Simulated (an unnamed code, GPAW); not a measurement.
# Polarisability and absorbance of two-dimensional Sn2SO (model structure)

Wanted: the polarisability per area and the absorbance of a Sn2SO (model structure) sheet. The structure is a model built here, which may or may not match a known phase. The cell is first relaxed with the unnamed code.

Program: GPAW 26.7.0. Level of theory: DFT, PBE, plane-wave PAW (GPAW data sets), scalar-relativistic, RPA, optical limit. Results are calculated unless marked as measured.

**1. Set-up**

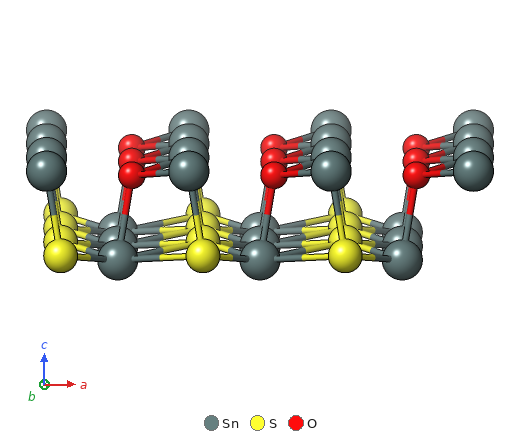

The cell as given, nearly edge on (tin teal, sulfur yellow, oxygen red). 3×3×1 cells are drawn. Some periodic images of atoms are drawn too.

The cell holds 4 atoms: 2 Sn, 1 S and 1 O. Its edges and angles: a = 4.022 Å, b = 3.700 Å, c = 29.230 Å, α = 90.0°, β = 90.0°, γ = 90.0°. The S of the upper face replaced by O in a single layer of SnS. Vacuum lies along c. The height across the vacuum is the one that the program set for its solve, not the one typed.

**2. Relaxation**

The structure was built or cut out here, so it is relaxed before any spectrum is computed.

This step: DFT, PBE, plane-wave PAW, default files, scalar-relativistic, relaxation (unnamed code).

Input file input.yaml:

```yaml
crystal:
  lattice:
    - [4.02227172, 0.0, 0.0]
    - [0.0, 3.70023012, 0.0]
    - [0.0, 0.0, 18.92544]
  atoms:
    - { symbol: Sn, position: [0.0, 0.0, 0.57172949] }
    - { symbol: Sn, position: [0.5, 0.5, 0.42827051] }
    - { symbol: S, position: [0.0991, 0.0, 0.44463758] }
    - { symbol: O, position: [0.5991, 0.5, 0.55536242] }
  periodic: [true, true, false]
kpoints:
  mp_grid: { grid: [6, 6, 1] }
scf:
  occupations: { method: fermi_dirac, width: 0.05 }
hamiltonian:
  xc: pbe
output:
  forces: true
  stress: true
relax:
  f_tol: 0.02
  max_steps: 50
  cell: {}
```

The run is started by

```
$ dft run input.yaml --threads 1 --pin off --max-ram 4096MiB --backend cpu --events-out ev --progress --plain --runs-dir out
```

Numbers of over 12 decimals in the logs are rounded to 6 here.

The log of the run:

```text
Warning: crystal.periodic: the lattice vector that does not repeat stood 0.000° off the slab's normal, 18.925 Å along it as the deck builds it. The run solves the slab on a vector along the normal, 29.230 Å long, with every atom where it was (on the deck's vector they left 16.21 Å outside them, and the widest stretch free of ions among them is 2.10 Å). A fractional position that the run reports is one of the run's ce [...]
crystal.periodic: the lattice vector that does not repeat stood 0.000° off the slab's normal, 18.925 Å along it as the deck builds it. The run solves the slab on a vector along the normal, 29.230 Å long, with every atom where it was (on the deck's vector they left 16.21 Å outside them, and the widest stretch free of ions among them is 2.10 Å). A fractional position that the run reports is one of the run's cell, which [...]
Engine: dft, aarch64-unknown-linux-gnu
Pseudopotentials: kind: paw
Pseudopotential: Sn, paw, valence charge 14, recommended cutoff 420 eV (normal), Sn.paw
Pseudopotential: S, paw, valence charge 6, recommended cutoff 420 eV (normal), S.paw
Pseudopotential: O, paw, valence charge 6, recommended cutoff 420 eV (normal), O.paw
Functional definition: PBE
  parameter kappa = 0.804
  parameter beta = 0.066725
  exchange = pbe_x(kappa = kappa, mu = beta*pi^2/3)
  correlation = pbe_c(beta = beta)
Crystal: 4 atoms, lattice volume = 435.040 Å³
Basis set: ecut = 420 eV, 8465 PW (Γ), exchange–correlation on 54×50×400 points (8 copies of the dense FFT grid, shifted against one another)
Bands: 24, of which v1, the nominal top of the filled ones, is band 20 counted from 1 (19 counted from 0)
Symmetry: 2 space group operations
Space group: Pm (ITA 6), of the structure as read, at distance tolerance 7.6e-5 Å
k-points: 16 of 36 (time reversal used)
Non-local potential: Sn, projectors of the file, l = 0: 2, l = 1: 2, l = 2: 2, l = 3: 2
Non-local potential: S, projectors of the file, l = 0: 2, l = 1: 2, l = 2: 2
Non-local potential: O, projectors of the file, l = 0: 2, l = 1: 2, l = 2: 1
PAW form: soft (Blöchl's): semilocal exchange-correlation on the pseudo side does not see the compensation charge
PAW one-centre angular grid: Sn, 590 points (default); XC on 64 Gauss nodes
PAW one-centre angular grid: S, 110 points (default); XC on 64 Gauss nodes
PAW one-centre angular grid: O, 110 points (default); XC on 64 Gauss nodes
Initial density: superposition of atomic densities (neutral atoms: chi_scale 0, normalization atom), corrected by the library's trained network
Initial wavefunctions: pseudopotential atomic-orbital guess
Functional: x = pbe(κ = 0.804, μ = 0.219515), c = pbe(β = 0.066725)
SCF iter   1: F=—  HF=-13517.365515 eV  |F-HF|=—  |Δ(HF+E_count)|=         —  Δρ=1.51e-3  dr2=1.97e-2  ethr=1.77e-3  ⟨swp⟩=12.9  Hψ=2857  notcnv=0
preconditioner: auto → Resta (q_TF=auto, 1.833 Å⁻¹)  ε∞=1.5  [insulator: Δε(μ)=1.557 eV  Ē_g=16.541 eV  σ=0.050 eV  W_gap=1.00  n_scr=48 (ndim 8)  ℏωp=11.3 eV  f_vac=0.764  D(μ)=0.00/eV (n_scr^D=0)  ε∞_Penn≈1.5  vacuum switching on, ρ_ref=2.0e-2 e/Å³]
SCF iter   2: F=—  HF=-13517.366145 eV  |F-HF|=—  |Δ(HF+E_count)|=   6.30e-4  Δρ=1.90e-3  dr2=3.69e-2  ethr=4.92e-5  ⟨swp⟩=3.2  Hψ=1034  notcnv=0
SCF iter   3: F=—  HF=-13517.362545 eV  |F-HF|=—  |Δ(HF+E_count)|=   3.60e-3  Δρ=9.01e-4  dr2=8.08e-3  ethr=4.92e-5  ⟨swp⟩=3.2  Hψ=720  notcnv=0
SCF iter   4: F=—  HF=-13517.361760 eV  |F-HF|=—  |Δ(HF+E_count)|=   7.85e-4  Δρ=2.59e-4  dr2=2.87e-4  ethr=2.02e-5  ⟨swp⟩=2.4  Hψ=507  notcnv=0
SCF iter   5: F=—  HF=-13517.361912 eV  |F-HF|=—  |Δ(HF+E_count)|=   1.52e-4  Δρ=8.94e-5  dr2=5.04e-5  ethr=7.17e-7  ⟨swp⟩=3.1  Hψ=804  notcnv=0
SCF iter   6: F=—  HF=-13517.361849 eV  |F-HF|=—  |Δ(HF+E_count)|=   6.30e-5  Δρ=4.60e-5  dr2=1.21e-5  ethr=1.26e-7  ⟨swp⟩=3.6  Hψ=786  notcnv=0
SCF iter   7: F=—  HF=-13517.361852 eV  |F-HF|=—  |Δ(HF+E_count)|=   2.48e-6  Δρ=1.68e-5  dr2=1.28e-6  ethr=3.02e-8  ⟨swp⟩=2.9  Hψ=781  notcnv=0
SCF iter   8: F=—  HF=-13517.361853 eV  |F-HF|=—  |Δ(HF+E_count)|=   1.53e-6  Δρ=5.25e-6  dr2=1.00e-7  ethr=2.50e-10  ⟨swp⟩=5.6  Hψ=2241  notcnv=0
SCF iter   9: F=-13517.361854 eV  HF=-13517.361854 eV  |F-HF|=9.75e-9  |Δ(HF+E_count)|=   1.43e-7  Δρ=1.31e-6  dr2=8.93e-9  ethr=2.50e-10  ⟨swp⟩=5.1  Hψ=1356  notcnv=0
SCF 1 converged in 9 iterations: F = -13517.361854 eV  dr2 = 8.93e-9
  greatest PAW one-centre occupation: 0.993 electrons in one spin orbital (limit 2), on the Sn atom at site 0 (counted from 0), in its partial waves of l = 2
relax step   1: F+E_penalty+E_count = -13517.36185355 eV  Δ(F+E_penalty+E_count) = +0.000e0 eV  max|allowed force component| = 1.705e0 eV/Å  Δτ_max = 0.0000 Å  P = +2.310 N/m  Ω = 435.040 Å³  fix = [c, alpha, beta]  reactions: c +0.000 N/m; beta +0.000 N/m/rad  (9 SCF iters, dr2 threshold 1.00e-7 eV, accepted)
Crystal: 4 atoms, lattice volume = 437.774 Å³
Basis set: ecut = 420 eV, 8517 PW (Γ), exchange–correlation on 54×50×400 points (8 copies of the dense FFT grid, shifted against one another)
Initial density: handed on by an earlier stage of this run
Initial wavefunctions: those handed on with the density
iter 1 solved again at ethr=1.65e-3 eV; its pass at ethr=3.10e-3 eV (dr2=6.58e-1 eV) is discarded
SCF iter   1: F=—  HF=-13518.089838 eV  |F-HF|=—  |Δ(HF+E_count)|=         —  Δρ=6.90e-3  dr2=6.58e-1  ethr=1.65e-3  ⟨swp⟩=1.5  Hψ=3297  notcnv=0
preconditioner: auto → Resta (q_TF=auto, 1.831 Å⁻¹)  ε∞=1.5  [insulator: Δε(μ)=1.583 eV  Ē_g=16.550 eV  σ=0.050 eV  W_gap=1.00  n_scr=48 (ndim 8)  ℏωp=11.2 eV  f_vac=0.761  D(μ)=0.00/eV (n_scr^D=0)  ε∞_Penn≈1.5  vacuum switching on, ρ_ref=2.0e-2 e/Å³]
SCF iter   2: F=—  HF=-13518.123429 eV  |F-HF|=—  |Δ(HF+E_count)|=   3.36e-2  Δρ=5.73e-3  dr2=1.31e0  ethr=1.65e-3  ⟨swp⟩=5.8  Hψ=1276  notcnv=0  defer=1
SCF iter   3: F=—  HF=-13517.970548 eV  |F-HF|=—  |Δ(HF+E_count)|=   1.53e-1  Δρ=2.71e-3  dr2=2.67e-2  ethr=1.65e-3  ⟨swp⟩=4.2  Hψ=825  notcnv=0  defer=1
SCF iter   4: F=—  HF=-13517.966003 eV  |F-HF|=—  |Δ(HF+E_count)|=   4.54e-3  Δρ=1.86e-3  dr2=1.28e-2  ethr=6.69e-5  ⟨swp⟩=3.5  Hψ=783  notcnv=0
SCF iter   5: F=—  HF=-13517.964770 eV  |F-HF|=—  |Δ(HF+E_count)|=   1.23e-3  Δρ=4.64e-4  dr2=1.27e-3  ethr=3.20e-5  ⟨swp⟩=2.6  Hψ=632  notcnv=0
SCF iter   6: F=—  HF=-13517.964649 eV  |F-HF|=—  |Δ(HF+E_count)|=   1.22e-4  Δρ=1.57e-4  dr2=7.07e-5  ethr=3.17e-6  ⟨swp⟩=2.9  Hψ=638  notcnv=0
SCF iter   7: F=—  HF=-13517.964608 eV  |F-HF|=—  |Δ(HF+E_count)|=   4.04e-5  Δρ=3.80e-5  dr2=5.19e-6  ethr=1.77e-7  ⟨swp⟩=3.2  Hψ=843  notcnv=0
[...]
relax step  11: F+E_penalty+E_count = -13518.31855648 eV  Δ(F+E_penalty+E_count) = -2.833e-4 eV  max|allowed force component| = 9.731e-3 eV/Å  Δτ_max = 0.0023 Å  P = -0.002 N/m  Ω = 480.453 Å³  energy of the carried Pulay correction = -9.219e-3 eV  fix = [c, alpha, beta]  reactions: c -0.000 N/m; beta +0.000 N/m/rad  (6 SCF iters, dr2 threshold 1.38e-8 eV, accepted)
relax step  12: F+E_penalty+E_count = -13518.34562433 eV  Δ(F+E_penalty+E_count) = -2.707e-2 eV  max|allowed force component| = 8.079e-3 eV/Å  Δτ_max = 0.0000 Å  P = +0.262 N/m  Ω = 480.453 Å³  fix = [c, alpha, beta]  reactions: c -0.000 N/m; beta -0.000 N/m/rad  stress off target by 4.31e-1 N/m on what of the cell is left free  SCF on the basis re-selected at this cell (its energy is not comparable with the rows above)  (10 SCF iters)
relax step  13: F+E_penalty+E_count = -13518.35032136 eV  Δ(F+E_penalty+E_count) = -4.697e-3 eV  max|allowed force component| = 1.961e-2 eV/Å  Δτ_max = 0.0257 Å  P = +0.138 N/m  Ω = 487.877 Å³  energy of the carried Pulay correction = -1.755e-3 eV  fix = [c, alpha, beta]  reactions: c +0.000 N/m; beta -0.000 N/m/rad  (7 SCF iters, dr2 threshold 2.87e-7 eV, accepted)
relax step  14: F+E_penalty+E_count = -13518.35159976 eV  Δ(F+E_penalty+E_count) = -1.278e-3 eV  max|allowed force component| = 5.867e-2 eV/Å  Δτ_max = 0.0424 Å  P = +0.046 N/m  Ω = 498.926 Å³  energy of the carried Pulay correction = -4.742e-3 eV  fix = [c, alpha, beta]  reactions: c +0.000 N/m; beta -0.000 N/m/rad  (8 SCF iters, dr2 threshold 1.06e-7 eV, accepted)
relax step  15: F+E_penalty+E_count = -13518.34257727 eV  Δ(F+E_penalty+E_count) = +9.022e-3 eV  max|allowed force component| = 2.006e-1 eV/Å  Δτ_max = 0.0381 Å  P = -0.016 N/m  Ω = 503.853 Å³  energy of the carried Pulay correction = -6.212e-3 eV  fix = [c, alpha, beta]  (8 SCF iters, dr2 threshold 2.15e-7 eV, rejected (line search))
relax step  16: F+E_penalty+E_count = -13518.35169034 eV  Δ(F+E_penalty+E_count) = -9.058e-5 eV  max|allowed force component| = 1.467e-2 eV/Å  Δτ_max = 0.0067 Å  P = +0.011 N/m  Ω = 500.079 Å³  energy of the carried Pulay correction = -5.074e-3 eV  fix = [c, alpha, beta]  reactions: c -0.000 N/m; beta -0.000 N/m/rad  (11 SCF iters, accepted)
relax step  17: F+E_penalty+E_count = -13518.35896192 eV  Δ(F+E_penalty+E_count) = -7.272e-3 eV  max|allowed force component| = 1.492e-2 eV/Å  Δτ_max = 0.0000 Å  P = +0.043 N/m  Ω = 500.079 Å³  fix = [c, alpha, beta]  reactions: c +0.000 N/m; beta -0.000 N/m/rad  stress off target by 9.38e-2 N/m on what of the cell is left free  SCF on the basis re-selected at this cell (its energy is not comparable with the rows above)  (8 SCF iters)
relax step  18: F+E_penalty+E_count = -13518.35900137 eV  Δ(F+E_penalty+E_count) = -3.945e-5 eV  max|allowed force component| = 7.991e-3 eV/Å  Δτ_max = 0.0083 Å  P = +0.029 N/m  Ω = 502.613 Å³  energy of the carried Pulay correction = -5.612e-4 eV  fix = [c, alpha, beta]  reactions: c +0.000 N/m; beta -0.000 N/m/rad  (8 SCF iters, dr2 threshold 1.36e-8 eV, accepted)
relax step  19: F+E_penalty+E_count = -13518.35850894 eV  Δ(F+E_penalty+E_count) = +4.924e-4 eV  max|allowed force component| = 8.191e-3 eV/Å  Δτ_max = 0.0113 Å  P = -0.003 N/m  Ω = 506.389 Å³  energy of the carried Pulay correction = -1.436e-3 eV  fix = [c, alpha, beta]  reactions: c -0.000 N/m; beta -0.000 N/m/rad  (8 SCF iters, dr2 threshold 7.39e-9 eV, accepted)
iter 1 solved again at ethr=6.05e-7 eV; its pass at ethr=3.10e-3 eV (dr2=2.42e-4 eV) is discarded
SCF iter   1: F=—  HF=-13518.359764 eV  |F-HF|=—  |Δ(HF+E_count)|=         —  Δρ=4.03e-5  dr2=9.43e-7  ethr=6.05e-7  ⟨swp⟩=5.4  Hψ=3933  notcnv=0
preconditioner: auto → Resta (q_TF=auto, 1.787 Å⁻¹)  ε∞=1.4  [insulator: Δε(μ)=1.813 eV  Ē_g=16.523 eV  σ=0.050 eV  W_gap=1.00  n_scr=48 (ndim 8)  ℏωp=10.4 eV  f_vac=0.767  D(μ)=0.00/eV (n_scr^D=0)  ε∞_Penn≈1.4  vacuum switching on, ρ_ref=2.0e-2 e/Å³]
SCF iter   2: F=—  HF=-13518.359997 eV  |F-HF|=—  |Δ(HF+E_count)|=   2.32e-4  Δρ=2.03e-5  dr2=5.91e-7  ethr=2.36e-9  ⟨swp⟩=3.4  Hψ=968  notcnv=0
SCF iter   3: F=—  HF=-13518.360089 eV  |F-HF|=—  |Δ(HF+E_count)|=   9.23e-5  Δρ=1.36e-5  dr2=6.75e-7  ethr=1.48e-9  ⟨swp⟩=2.2  Hψ=556  notcnv=0
SCF iter   4: F=—  HF=-13518.360130 eV  |F-HF|=—  |Δ(HF+E_count)|=   4.10e-5  Δρ=1.85e-6  dr2=3.30e-8  ethr=1.48e-9  ⟨swp⟩=2.6  Hψ=575  notcnv=0
SCF iter   5: F=—  HF=-13518.360132 eV  |F-HF|=—  |Δ(HF+E_count)|=   2.17e-6  Δρ=9.80e-7  dr2=1.61e-9  ethr=8.26e-11  ⟨swp⟩=2.9  Hψ=587  notcnv=0
SCF iter   6: F=—  HF=-13518.360133 eV  |F-HF|=—  |Δ(HF+E_count)|=   7.30e-7  Δρ=3.63e-7  dr2=2.32e-10  ethr=4.04e-12  ⟨swp⟩=3.4  Hψ=821  notcnv=0
SCF iter   7: F=-13518.360133 eV  HF=-13518.360133 eV  |F-HF|=5.50e-9  |Δ(HF+E_count)|=   1.53e-7  Δρ=6.03e-8  dr2=1.32e-11  ethr=1.00e-12  ⟨swp⟩=7.3  Hψ=2752  notcnv=0
SCF 20 converged in 7 iterations: F = -13518.360133 eV  dr2 = 1.32e-11
relax step  20: F+E_penalty+E_count = -13518.36013294 eV  Δ(F+E_penalty+E_count) = -1.624e-3 eV  max|allowed force component| = 8.239e-3 eV/Å  Δτ_max = 0.0000 Å  P = +0.002 N/m  Ω = 506.389 Å³  fix = [c, alpha, beta]  reactions: c +0.000 N/m; beta -0.000 N/m/rad  stress off target by 2.41e-2 N/m on what of the cell is left free  SCF on the basis re-selected at this cell (its energy is not comparable with the rows above)  (7 SCF iters)
basis re-selected at this cell: Δ(F+E_penalty+E_count) = -1.624e-3 eV, ΔP = +0.005 N/m vs the last step (what re-selecting the basis moved, of the pressure what is left beyond the Pulay correction that the steps carried, after the strain that the cell walked since its last selection, with what the two solves' SCF thresholds leave and, on support functions, any second-order correction that the steps lacked; it is no m [...]
SCF converged after 7 iterations
Free energy (F): -13518.360133 eV
Harris-Foulkes:  -13518.360133 eV  (|F-HF|=5.50e-9)
Internal energy: -13518.360133 eV  (E = F + TS)
E sigma→0 (E₀):  -13518.360133 eV
Fermi energy:    -4.231768 eV
--- Per-component energies (eV) ---
  E_band       = -720.545035
  E_kinetic    = 651.002249
  E_local      = -51182.457853  (includes V_loc(G=0)·N_el)
  E_nonlocal   = 11.655759
  E_hartree    = 25458.296047
  E_xc         = -935.385891
  E_vxc        = -372.094037  (∫ρ·V_xc dr)
  E_paw        = -9027.369634  (= ΣΔE_a)
  E_vpaw       = -745.245728  (= ΣTr[D̂ρ^β])
  E_aug_tail   = 0.002386  (compensation charges beyond the density's cutoff)
  E_ewald      = 21505.896804
  E_smearing   = -0.000000  (= −TS)
  E_closure    = -0.000000  (closes the sum)
  Σ components = -13518.360133   (vs F -13518.360133, Δ=0.00e0)
--- Forces (eV/Å), atoms counted from 1 ---
  atom   1  Sn    -0.00752823     0.00000000    -0.00382426
  atom   2  Sn     0.00223641     0.00000000    -0.00598856
  atom   3  S     -0.00000558     0.00000000     0.00157338
  atom   4  O      0.00529914     0.00000000     0.00823928
  max |Σ_I F_I| component: 1.75e-6 eV/Å
--- 2D stress c σ (N/m, compression-positive) ---
        0.024127       0.000000       0.000000
        0.000000      -0.019868       0.000000
        0.000000       0.000000       0.000000
  P = ½ c Tr σ = 0.0021 N/m
--- Relaxed structure (17 steps of the walk, 16 accepted, 3 SCFs on fresh bases) ---
  F+E_penalty+E_count = -13518.36013294 eV   max|allowed force component| = 8.239e-3 eV/Å   (the final SCF, on the basis selected at the relaxed cell)
  cell:  # Å, volume = 506.3892 Å³
    - [4.758831, 0.0, 0]
    - [0.0, 3.640446, 0.0]
    - [0, 0.0, 29.230049]
  atoms:
    - { symbol: Sn, position: [-0.118678, 0.0, 0.372820] }
    - { symbol: Sn, position: [0.516499, 0.500000, 0.279132] }
    - { symbol: S, position: [0.135969, 0.0, 0.294036] }
    - { symbol: O, position: [0.664410, 0.500000, 0.348944] }
```

Wall time 5.2 min (1 thread of Arm Neoverse V1, shared host); peak memory 0.58 GiB.

With the open boundary the program solves in a cell lengthened to 29.2 Å along the normal; volumes below are of that cell.

Relaxation path:

| step | energy less that of the first step (eV) | largest force component (eV/Å) | volume (Å³) |
| --- | --- | --- | --- |
| 1 | 0.0000 | 1.7051 | 435.04 |
| 2 | -0.6028 | 1.0240 | 437.77 |
| 3 | -0.8311 | 0.3417 | 442.15 |
| 4 | -0.9240 | 0.2816 | 458.89 |
| 5 | -0.9332 | 0.2015 | 464.25 |
| 6 | -0.9453 | 0.0751 | 470.78 |
| 7 | -0.9488 | 0.0792 | 475.28 |
| 8 | -0.9540 | 0.0363 | 481.86 |
| 9 | -0.9558 | 0.0301 | 482.67 |
| 10 | -0.9564 | 0.0152 | 481.42 |
| 11 | -0.9567 | 0.0097 | 480.45 |
| 12* | -0.9838 | 0.0081 | 480.45 |
| 13 | -0.9885 | 0.0196 | 487.88 |
| 14 | -0.9897 | 0.0587 | 498.93 |
| 15 | -0.9807 | 0.2006 | 503.85 |
| 16 | -0.9898 | 0.0147 | 500.08 |
| 17* | -0.9971 | 0.0149 | 500.08 |
| 18 | -0.9971 | 0.0080 | 502.61 |
| 19 | -0.9967 | 0.0082 | 506.39 |
| 20* | -0.9983 | 0.0082 | 506.39 |

Relaxation steps marked * repeat the geometry before them on a plane-wave basis chosen anew for their cell, so energy and pressure can jump there. Relaxation step 15 was tried and not accepted.

Forces are held to the 2 operations that the run works with; a distortion that breaks them can't arise in this run.

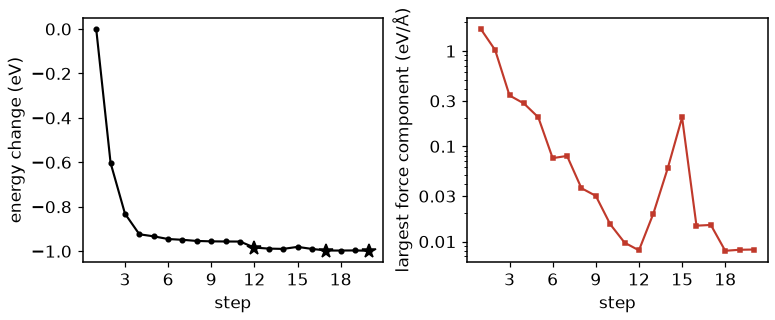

Energy and largest force along the relaxation. Stars mark steps on a basis chosen anew.

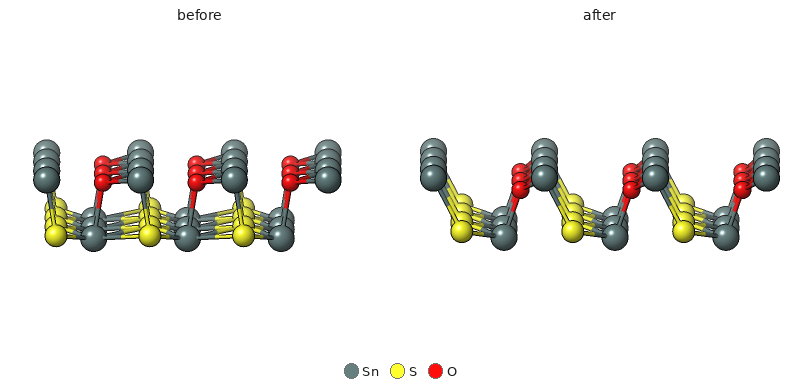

The structure before and after the relaxation, drawn at the same scale.

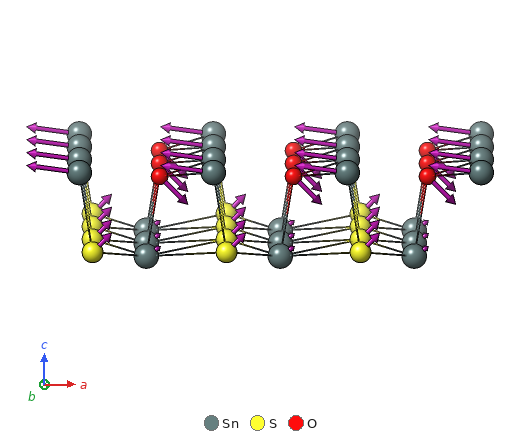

Displacements in the relaxation, exaggerated, measured against the changing cell; the longest in the cell stands for 0.57 Å. 3×3×1 cells are drawn. Some periodic images of atoms are drawn too.

| cell as run | before | after | change |
| --- | --- | --- | --- |
| a (Å) | 4.022 | 4.759 | +18.3 % |
| b (Å) | 3.700 | 3.640 | -1.6 % |

The atoms that moved most (Å, along periodic axes as changes of fractional coordinates times the final cell, across vacuum about the mean position):

| atom | dx | dy | dz | length |
| --- | --- | --- | --- | --- |
| Sn1 | -0.565 | 0.000 | 0.077 | 0.570 |
| O4 | 0.311 | 0.000 | -0.311 | 0.440 |
| S3 | 0.175 | 0.000 | 0.180 | 0.251 |
| Sn2 | 0.079 | 0.000 | 0.054 | 0.095 |

The relaxed structure:

```cif
data_structure
_symmetry_space_group_name_H-M 'P 1'
_symmetry_Int_Tables_number 1
_cell_length_a 4.7588
_cell_length_b 3.6404
_cell_length_c 29.2300
_cell_angle_alpha 90.000
_cell_angle_beta 90.000
_cell_angle_gamma 90.000
_cell_volume 506.39
loop_
_atom_site_label
_atom_site_type_symbol
_atom_site_fract_x
_atom_site_fract_y
_atom_site_fract_z
_atom_site_occupancy
Sn1 Sn 0.88132 0.00000 0.37282 1
Sn2 Sn 0.51650 0.50000 0.27913 1
S3 S 0.13597 0.00000 0.29404 1
O4 O 0.66441 0.50000 0.34894 1
```

The relaxation ends with a largest force component of 0.0082 eV/Å.

(Continued in part 2 of 2.)

[Machine, clock and banner lines and Python warnings are left out of the logs.]

[Logs are printed without paths, hosts, clocks, repeated set-up lines and the standing remarks that a program may print on its own settings, such as how far it seeks lower states.]

[Hosts, paths, dates, database ids (printed as entryN), source tags and the programs' standing remarks are cut or masked in the printed files.]
